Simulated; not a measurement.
**Fe3Rh (Fm-3m): comparison of functionals at one structure from a Python script**

How far apart do the functionals lie for Fe3Rh (Fm-3m) at one structure? The task is a comparison of functionals at one structure, for Fe3Rh (Fm-3m).

All numbers are computed with the Python package of the program. The levels of theory stand in the script.

## Step 1: The system

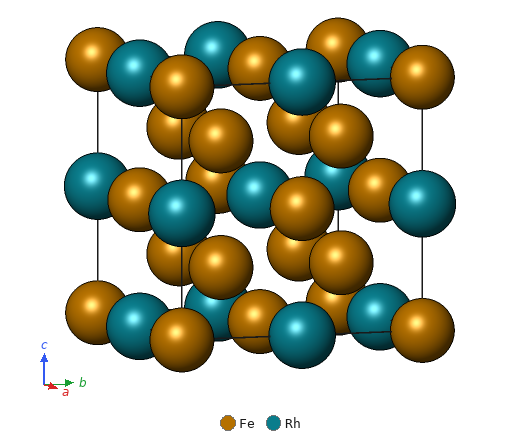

The starting structure, viewed slightly off an axis; iron orange, rhodium blue. The cell is the conventional one. Atoms on cell faces are repeated.

No structure file is read: the coordinates are typed or built in the script.

## Step 2: The script

Input file fe3rh_xc.py:

```python
# -*- coding: utf-8 -*-
"""Functional comparison for Fe3Rh (totals differ with the potentials too)."""

import csv

import dft as az
from pymatgen.core import Lattice, Structure
from pymatgen.io.ase import AseAtomsAdaptor

pmg_structure = Structure(
    Lattice([(0.0, 2.930404, 2.930404), (2.930404, 0.0, 2.930404), (2.930404, 2.930404, 0.0)]),
    ["Fe", "Fe", "Fe", "Rh"],
    [
        (0.75, 0.75, 0.75),
        (0.25, 0.25, 0.25),
        (0.0, 0.0, 0.0),
        (0.5, 0.5, 0.5),
    ],
)
cell = az.Crystal.from_ase(AseAtomsAdaptor.get_atoms(pmg_structure)).moments(Fe=3.5)

calc = (
    cell.calculation()
    .kpoints(8, center="gamma")
    .occupations(az.OccupationsMethod.FERMI_DIRAC, width=0.05)  # the run then minimises F = E - TS
    .spin("collinear")
    .forces()
    .stress()  # GPa
)

rows = []
for value in ["pbesol", "lda", "blyp"]:
    summary = calc.functional(value).run(threads=1, backend="cpu").report
    rows.append((value, summary["free_energy_ev"] / len(summary["lattice"]["sites"]), summary["n_iterations"], sum(summary["stress_gpa"][i][i] for i in range(3)) / 3, max(abs(f) for row in summary["forces_ev_ang"] for f in row), summary["magnetization_mub"], summary["n_kpoints"]))

with open("xc.csv", "w", newline="") as handle:
    writer = csv.writer(handle)
    writer.writerow(["functional", "F/atom (eV)", "iterations", "P (GPa)", "max component (eV/A)", "moment (muB)", "k-points"])
    writer.writerows([round(v, 5) if isinstance(v, float) else v for v in row] for row in rows)
print(open("xc.csv").read())
```

## Step 3: The input behind the calls

The engine receives this input (first run):

```yaml
crystal:
  lattice:
    - [0.0, 2.930404, 2.930404]
    - [2.930404, 0.0, 2.930404]
    - [2.930404, 2.930404, 0.0]
  atoms:
    - { symbol: Fe, position: [0.75, 0.75, 0.75] }
    - { symbol: Fe, position: [0.25, 0.25, 0.25] }
    - { symbol: Fe, position: [0.0, 0.0, 0.0] }
    - { symbol: Rh, position: [0.5, 0.5, 0.5] }
kpoints:
  mp_grid:
    grid: [8, 8, 8]
    shift: [0.0, 0.0, 0.0]
hamiltonian:
  xc: pbesol
magnetization:
  spin_polarized: true
  per_species:
    Fe: 3.5
scf:
  occupations:
    method: fermi_dirac
    width: 0.05
output:
  forces: true
  stress: true
```

## Step 4: Launch

Command:

```sh
python fe3rh_xc.py
```

Log:

```text
DeckWarning: basis.ecutwfc = 420 eV, auto-derived from the records' recommended cutoffs: set by Fe (normal level)
functional,F/atom (eV),iterations,P (GPa),max component (eV/A),moment (muB),k-points
pbesol,-4921.28481,15,-6.60555,0.0,9.17312,29
lda,-4884.49028,14,-13.99891,0.0,9.04819,29
blyp,-4970.41503,15,10.68345,0.0,9.05805,29
```

(Warnings from the package without file and line.)

Run time: 39 s. Hardware: 1 thread of Arm Neoverse V2, shared host; peak memory 0.6 GiB.

## Step 5: What changed from run to run

The engine's inputs for the other runs:

Run 2, against run 1:

```diff
@@ -16 +16 @@
-  xc: pbesol
+  xc: lda
```

Run 3, against run 1:

```diff
@@ -16 +16 @@
-  xc: pbesol
+  xc: blyp
```

## Step 6: Run by run

From the records of these 3 runs:

| run | functional | energy (eV/atom) | pressure (GPa) | moment (μB/cell) | SCF cycles | CPU time (s) |
| --- | --- | --- | --- | --- | --- | --- |
| 1 | pbesol | -4921.2848 | -6.61 | 9.17 | 15 | 12 |
| 2 | lda | -4884.4903 | -14.00 | 9.05 | 14 | 12 |
| 3 | blyp | -4970.4150 | 10.68 | 9.06 | 15 | 13 |

Energies are free energies F = E - TS of the smeared occupations. Totals hang on method, basis and potentials, so only like runs compare.

## Step 7: Results

```
             quantity                           value
        runs compared                               3
pressure at this cell  -14.0 (lda) to 10.7 GPa (blyp)
```

What this shows: From lowest to highest: LDA (-14.0 GPa), PBEsol (-6.6 GPa) and BLYP (10.7 GPa). At a fixed cell a lower pressure usually means a smaller equilibrium volume, so LDA prefers the smallest cell and BLYP the largest. Notes:
- The mesh is modest for a metal, so energies can be off by several to tens of meV an atom and pressures by half a GPa or more; differences at equal mesh fare better.
- The overall sign of a collinear moment is arbitrary, and semilocal functionals can give small moments to compounds that are paramagnetic.
- Forces vanish by symmetry here and test nothing.
- Pressure is positive in compression.
- This cell is a computed structure, which may not be the phase found in nature.
- Total energies of different functionals can't be compared; pressures, moments and gaps at this one structure can.
